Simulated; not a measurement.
**C2H6AsNSi: a spread of methods and bases**

Aim: run C2H6AsNSi under a spread of inputs, and see what each costs and gives.

Program: an electronic-structure code, Gaussian basis. Level of theory: the settings change from run to run. These are calculated values, not measurements.

## Step 1: The relaxed structure

The geometry comes from an earlier relaxation with PBE0-D4 in a triple-zeta def2 set; it is a stationary point, not always the lowest conformer.

11 atoms, charge 0, spin multiplicity 1.

Atoms are counted from 1 here; the program's logs count them from 0.

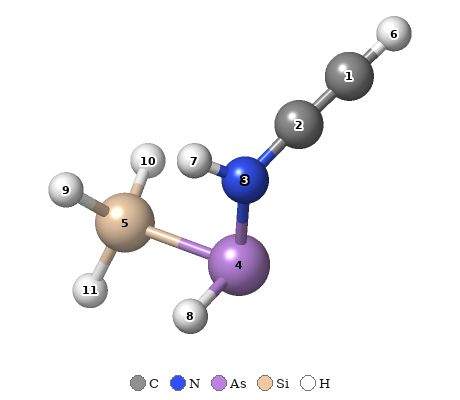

The geometry (carbon grey, nitrogen blue, arsenic purple, silicon light orange, hydrogen white); atoms are numbered from 1 in the order of the file.

As a file:

```xyz
11

C     1.8615    2.3972    0.1866
C     1.4512    1.3010    0.4684
N     1.0331    0.0650    0.7525
As    0.6708   -1.1018   -0.6795
Si   -1.7056   -0.9552   -0.6135
H     2.2354    3.3643   -0.0451
H     0.4483   -0.0091    1.5725
H     0.6702   -2.3566    0.1889
H    -2.1820   -0.9585    0.7967
H    -2.1254    0.3098   -1.2669
H    -2.2921   -2.1130   -1.3400
```

## Step 2: B97/def2-SVP

This run has atoms shaken by 0.03 Å, high accuracy.

The input, in.yaml:

```yaml
crystal:
  periodic: [false, false, false]
  atoms:
    - {symbol: C, position_ang: [1.859879, 2.386430, 0.172100]}
    - {symbol: C, position_ang: [1.441506, 1.294236, 0.524239]}
    - {symbol: N, position_ang: [1.046736, 0.052873, 0.733329]}
    - {symbol: As, position_ang: [0.682254, -1.111991, -0.713071]}
    - {symbol: Si, position_ang: [-1.695018, -0.909301, -0.619599]}
    - {symbol: H, position_ang: [2.217414, 3.332237, -0.006674]}
    - {symbol: H, position_ang: [0.435448, 0.047221, 1.563831]}
    - {symbol: H, position_ang: [0.652644, -2.336136, 0.194278]}
    - {symbol: H, position_ang: [-2.155521, -0.967538, 0.710368]}
    - {symbol: H, position_ang: [-2.093620, 0.332520, -1.290687]}
    - {symbol: H, position_ang: [-2.328125, -2.157549, -1.347281]}
basis:
  gaussian: {orbitals: def2-SVP}
hamiltonian: {xc: {name: B97}}
accuracy: high
output: {forces: true}
```

Command:

```
$ dft run in.yaml --threads 4 --pin off --events-out ev --progress --plain --max-ram 10444MiB
```

Log (excerpt; [...] marks lines left out):

```text
Functional definition: B97
  name "B97"
  cite "Becke, J. Chem. Phys. 107, 8554 (1997) doi:10.1063/1.475007"
[...]
      + integral(e_c_pw_opposite_spin*poly(b97_u_opposite, cos0, cos1, cos2))
2672 factors; integrals over basis functions are off by at most 1.2e-8 eV
[...]
mean field -72360.13036439 eV, -2659.1857434332 hartree, gradient 5.2e-8 eV, S^2 0.000000; 0 other end points of the search recorded, 0 dependent functions left out
[...]
reference -72360.13036677 eV, -2659.1857435207 hartree; 36, 36 occupied and 86, 86 virtual orbitals, 2672 factors
Total energy: -72360.13036677 eV, -2659.1857435207 hartree
Atom 0 at     1.859879     2.386430     0.172100 Å, force    -0.793355    -1.803162     0.716464 eV/Å
Atom 1 at     1.441506     1.294236     0.524239 Å, force     0.862363     1.305925    -1.101214 eV/Å
Atom 2 at     1.046736     0.052873     0.733329 Å, force    -0.841506    -0.552442     1.316727 eV/Å
Atom 3 at     0.682254    -1.111991    -0.713071 Å, force     0.078046    -0.055443    -0.040593 eV/Å
Atom 4 at    -1.695018    -0.909301    -0.619599 Å, force     0.050836    -1.511097    -2.096650 eV/Å
Atom 5 at     2.217414     3.332237    -0.006674 Å, force     0.759441     1.946613    -0.447893 eV/Å
Atom 6 at     0.435448     0.047221     1.563831 Å, force     0.157943    -0.633599    -0.365114 eV/Å
Atom 7 at     0.652644    -2.336136     0.194278 Å, force    -0.007162    -0.177123    -0.009896 eV/Å
Atom 8 at    -2.155521    -0.967538     0.710368 Å, force    -0.566601     0.096472     1.766175 eV/Å
Atom 9 at    -2.093620     0.332520    -1.290687 Å, force    -0.177449     0.383503    -0.165683 eV/Å
Atom 10 at    -2.328125    -2.157549    -1.347281 Å, force     0.477445     1.000353     0.427677 eV/Å
Dipole moment:    -0.322325    -0.252655     0.076091 e Å
```

Run time: 22 s. Hardware: 4 threads of AMD EPYC 7R43, shared host; peak memory 0.85 GiB.

Largest force 2.585 eV/Å, dipole 2.00 D.

## Step 3: r2SCAN0/def2-TZVP

Set apart from the defaults: a point charge of 1.00 e beside it, D3(BJ) with three-body dispersion.

The input, in.yaml:

```yaml
crystal:
  periodic: [false, false, false]
  atoms:
    - {symbol: C, position_ang: [1.861513, 2.397185, 0.186607]}
    - {symbol: C, position_ang: [1.451196, 1.301024, 0.468353]}
    - {symbol: N, position_ang: [1.033149, 0.064978, 0.752488]}
    - {symbol: As, position_ang: [0.670752, -1.101848, -0.679451]}
    - {symbol: Si, position_ang: [-1.705641, -0.955159, -0.613521]}
    - {symbol: H, position_ang: [2.235386, 3.364343, -0.045051]}
    - {symbol: H, position_ang: [0.448282, -0.009136, 1.572505]}
    - {symbol: H, position_ang: [0.670217, -2.356626, 0.188879]}
    - {symbol: H, position_ang: [-2.181998, -0.958538, 0.796705]}
    - {symbol: H, position_ang: [-2.125420, 0.309769, -1.266885]}
    - {symbol: H, position_ang: [-2.292137, -2.112991, -1.340030]}
basis:
  gaussian: {orbitals: def2-TZVP, point_charges: [{charge: 1.00, position_ang: [5.135, -0.064, -0.286]}]}
hamiltonian: {xc: {name: r2SCAN0}, dispersion: d3bjatm}
output: {forces: true}
```

Same command.

Log (excerpt; [...] marks lines left out):

```text
Functional definition: r2SCAN0
  name "r2SCAN0"
  cite "Bursch, Neugebauer, Ehlert & Grimme, J. Chem. Phys. 156, 134105 (2022) doi:10.1063/5.0086040"
  cite "Furness, Kaplan, Ning, Perdew & Sun, J. Phys. Chem. Lett. 11, 8208 (2020) doi:10.1021/acs.jpclett.0c02405"
  cite "Furness, Kaplan, Ning, Perdew & Sun, J. Phys. Chem. Lett. 11, 9248 (2020) doi:10.1021/acs.jpclett.0c03077"
  parent r2scan
[...]
1470 factors; their error is unknown
[...]
mean field -72376.30695311 eV, -2659.7802221039 hartree, gradient 4.2e-5 eV, S^2 0.000000; 0 other end points of the search recorded, 0 dependent functions left out
[...]
reference -72376.30696418 eV, -2659.7802225108 hartree; 36, 36 occupied and 178, 178 virtual orbitals, 1470 factors
Total energy: -72376.40306651 eV, -2659.7837542063 hartree
Atom 0 at     1.861513     2.397185     0.186607 Å, force     0.277423    -0.282100     0.019175 eV/Å
Atom 1 at     1.451196     1.301024     0.468353 Å, force     0.036711     0.008827    -0.038834 eV/Å
Atom 2 at     1.033149     0.064978     0.752488 Å, force     0.114925     0.195042     0.144179 eV/Å
Atom 3 at     0.670752    -1.101848    -0.679451 Å, force    -0.201105    -0.194264     0.087706 eV/Å
Atom 4 at    -1.705641    -0.955159    -0.613521 Å, force    -0.433318     0.021556    -0.121821 eV/Å
Atom 5 at     2.235386     3.364343    -0.045051 Å, force    -0.179385    -0.058023     0.028784 eV/Å
Atom 6 at     0.448282    -0.009136     1.572505 Å, force     0.063809     0.054230    -0.090028 eV/Å
Atom 7 at     0.670217    -2.356626     0.188879 Å, force     0.046290     0.149493    -0.085677 eV/Å
Atom 8 at    -2.181998    -0.958538     0.796705 Å, force     0.201874    -0.005810    -0.119127 eV/Å
Atom 9 at    -2.125420     0.309769    -1.266885 Å, force     0.145741    -0.114649     0.065424 eV/Å
Atom 10 at    -2.292137    -2.112991    -1.340030 Å, force     0.182847     0.108791     0.076596 eV/Å
Dipole moment:    -0.800656    -0.304653     0.071446 e Å
```

Run time: 10 s. Hardware: 4 threads of AMD EPYC 7R43, shared host; peak memory 0.69 GiB.

Largest force 0.451 eV/Å, dipole 4.13 D.

## Step 4: HSE06/aug-cc-pVDZ

Options: D3(BJ) dispersion, the search for lower states set to light.

in.yaml: that of step 3 with these lines changed.

```diff
@@ -15,4 +15,4 @@
 basis:
-  gaussian: {orbitals: def2-TZVP, point_charges: [{charge: 1.00, position_ang: [5.135, -0.064, -0.286]}]}
-hamiltonian: {xc: {name: r2SCAN0}, dispersion: d3bjatm}
-output: {forces: true}
+  gaussian: {orbitals: aug-cc-pVDZ}
+hamiltonian: {xc: {name: HSE06}, dispersion: d3bj}
+scf: {lower_state_search: light}
```

Launched as before.

Log (excerpt; [...] marks lines left out):

```text
Functional definition: HSE06
  name "HSE06"
  cite "Heyd, Scuseria & Ernzerhof, J. Chem. Phys. 118, 8207 (2003) doi:10.1063/1.1564060"
  cite "Krukau, Vydrov, Izmaylov & Scuseria, J. Chem. Phys. 125, 224106 (2006) doi:10.1063/1.2404663"
  cite "Heyd & Scuseria, J. Chem. Phys. 120, 7274 (2004) doi:10.1063/1.1668634"
  cite "Ernzerhof & Perdew, J. Chem. Phys. 109, 3313 (1998) doi:10.1063/1.476928"
  cite "Perdew, Burke & Ernzerhof, Phys. Rev. Lett. 77, 3865 (1996) doi:10.1103/PhysRevLett.77.3865"
  parent pbe
[...]
  # The whole range is PBE's own exchange, as in plane waves. The composition of these papers is wPBEh.
[...]
1898 factors; their error is unknown
263 factors; integrals over basis functions are off by at most 6.0e-7 eV
[...]
mean field -72362.46514870 eV, -2659.2715451741 hartree, gradient 5.1e-5 eV, S^2 0.000000; 0 other end points of the search recorded, 0 dependent functions left out
reference -72362.46523716 eV, -2659.2715484249 hartree; 36, 36 occupied and 150, 150 virtual orbitals, 1898 factors
Total energy: -72362.67309275 eV, -2659.2791869770 hartree
```

It took 7 s on 4 threads of AMD EPYC 7R43, shared host; peak memory 0.6 GiB.

## Step 5: CCSDT/STO-3G

Set apart from the defaults: atoms shaken by 0.08 Å, density fitting with cc-pVTZ-jkfit, relativity set to none, high accuracy.

The input, in.yaml:

```yaml
crystal:
  periodic: [false, false, false]
  atoms:
    - {symbol: C, position_ang: [1.850978, 2.411533, 0.323853]}
    - {symbol: C, position_ang: [1.399048, 1.254913, 0.477029]}
    - {symbol: N, position_ang: [1.000337, 0.006226, 0.733566]}
    - {symbol: As, position_ang: [0.661335, -1.102514, -0.727456]}
    - {symbol: Si, position_ang: [-1.789430, -1.058284, -0.629300]}
    - {symbol: H, position_ang: [2.153091, 3.504437, 0.083923]}
    - {symbol: H, position_ang: [0.390882, 0.033989, 1.583763]}
    - {symbol: H, position_ang: [0.709838, -2.286560, 0.166398]}
    - {symbol: H, position_ang: [-2.218902, -1.033040, 0.746099]}
    - {symbol: H, position_ang: [-2.085739, 0.305639, -1.363071]}
    - {symbol: H, position_ang: [-2.323587, -2.145338, -1.278465]}
basis:
  gaussian: {orbitals: STO-3G, fitting: {mean_field: cc-pVTZ-jkfit}}
hamiltonian: {xc: {name: HF}, pseudopotentials: {relativity: none}}
correlation: {method: ccsdt}
accuracy: high
```

The command is unchanged.

Log (excerpt; [...] marks lines left out):

```text
Functional definition: HF
  name "HF"
  cite "Fock, Z. Phys. 61, 126 (1930) doi:10.1007/BF01340294"
  parent pbe
[...]
745 factors; integrals over basis functions are off by at most 1.7e-2 eV
[...]
mean field -71478.89177042 eV, -2626.8008224299 hartree, gradient 1.6e-8 eV, S^2 0.000000; 0 other end points of the search recorded, 0 dependent functions left out; unrestricted orbitals would lower it
[...]
17 core orbitals not correlated: weight in the atoms' cores, before any rotation towards them, 1.000 or more for the frozen orbitals, at most 0.000 for the correlated occupied ones
reference -71478.89177042 eV, -2626.8008224299 hartree; 19, 19 occupied and 12, 12 virtual orbitals, 745 factors
second order -7.50132548 eV of doubles, -0.00000000 eV of singles
cycle   1  -8.23056942 eV  change   -7.3e-1 eV  update   1.1e-1
[...]
cycle  28  -9.12471158 eV  change  -1.0e-10 eV  update   3.8e-9
Total energy: -71488.01648200 eV, -2627.1361493955 hartree
```

Wall time 19 s (4 threads of AMD EPYC 7R43, shared host); peak memory 0.28 GiB.

T1 0.008.

## Step 6: revPBE0/aug-pcseg-2

This run has coordinates scaled by 1.05.

The input, in.yaml:

```yaml
crystal:
  periodic: [false, false, false]
  atoms:
    - {symbol: C, position_ang: [1.954589, 2.517045, 0.195937]}
    - {symbol: C, position_ang: [1.523756, 1.366075, 0.491771]}
    - {symbol: N, position_ang: [1.084807, 0.068226, 0.790112]}
    - {symbol: As, position_ang: [0.704289, -1.156940, -0.713424]}
    - {symbol: Si, position_ang: [-1.790923, -1.002917, -0.644197]}
    - {symbol: H, position_ang: [2.347155, 3.532561, -0.047303]}
    - {symbol: H, position_ang: [0.470696, -0.009593, 1.651131]}
    - {symbol: H, position_ang: [0.703728, -2.474458, 0.198323]}
    - {symbol: H, position_ang: [-2.291098, -1.006465, 0.836540]}
    - {symbol: H, position_ang: [-2.231691, 0.325257, -1.330229]}
    - {symbol: H, position_ang: [-2.406744, -2.218641, -1.407031]}
basis:
  gaussian: {orbitals: aug-pcseg-2}
hamiltonian: {xc: {name: revPBE0}}
output: {forces: true}
```

Same command.

Log (excerpt; [...] marks lines left out):

```text
Functional definition: revPBE0
  name "revPBE0"
  cite "Zhang & Yang, Phys. Rev. Lett. 80, 890 (1998) doi:10.1103/PhysRevLett.80.890"
  cite "Adamo & Barone, J. Chem. Phys. 110, 6158 (1999) doi:10.1063/1.478522"
  cite "Perdew, Burke & Ernzerhof, Phys. Rev. Lett. 77, 3865 (1996) doi:10.1103/PhysRevLett.77.3865"
[...]
1772 factors; their error is unknown
[...]
mean field -72373.23000999 eV, -2659.6671465300 hartree, gradient 2.6e-5 eV, S^2 0.000000; 0 other end points of the search recorded, 0 dependent functions left out
[...]
reference -72373.23008448 eV, -2659.6671492675 hartree; 36, 36 occupied and 349, 349 virtual orbitals, 1772 factors
Total energy: -72373.23008448 eV, -2659.6671492675 hartree
Atom 0 at     1.954589     2.517045     0.195937 Å, force    -1.152584    -3.144364     0.809757 eV/Å
Atom 1 at     1.523756     1.366075     0.491771 Å, force     0.717866     2.182912    -0.621863 eV/Å
Atom 2 at     1.084807     0.068226     0.790112 Å, force    -0.225380     1.364492     0.104864 eV/Å
Atom 3 at     0.704289    -1.156940    -0.713424 Å, force    -0.606337     0.098387     1.522830 eV/Å
Atom 4 at    -1.790923    -1.002917    -0.644197 Å, force    -0.268385     0.017832     0.025733 eV/Å
Atom 5 at     2.347155     3.532561    -0.047303 Å, force    -0.632988    -1.680409     0.412831 eV/Å
Atom 6 at     0.470696    -0.009593     1.651131 Å, force     1.078042     0.303825    -1.665167 eV/Å
Atom 7 at     0.703728    -2.474458     0.198323 Å, force    -0.030744     0.956171    -0.555635 eV/Å
Atom 8 at    -2.291098    -1.006465     0.836540 Å, force     0.358882    -0.001450    -1.079277 eV/Å
Atom 9 at    -2.231691     0.325257    -1.330229 Å, force     0.323442    -0.976652     0.496193 eV/Å
Atom 10 at    -2.406744    -2.218641    -1.407031 Å, force     0.438186     0.879256     0.549734 eV/Å
Dipole moment:    -0.295961    -0.274373     0.004997 e Å
```

Run time: 24 s. Hardware: 4 threads of AMD EPYC 7R43, shared host; peak memory 1.8 GiB.

Largest force 3.445 eV/Å, dipole 1.94 D.

(Continued in part 2 of 2.)
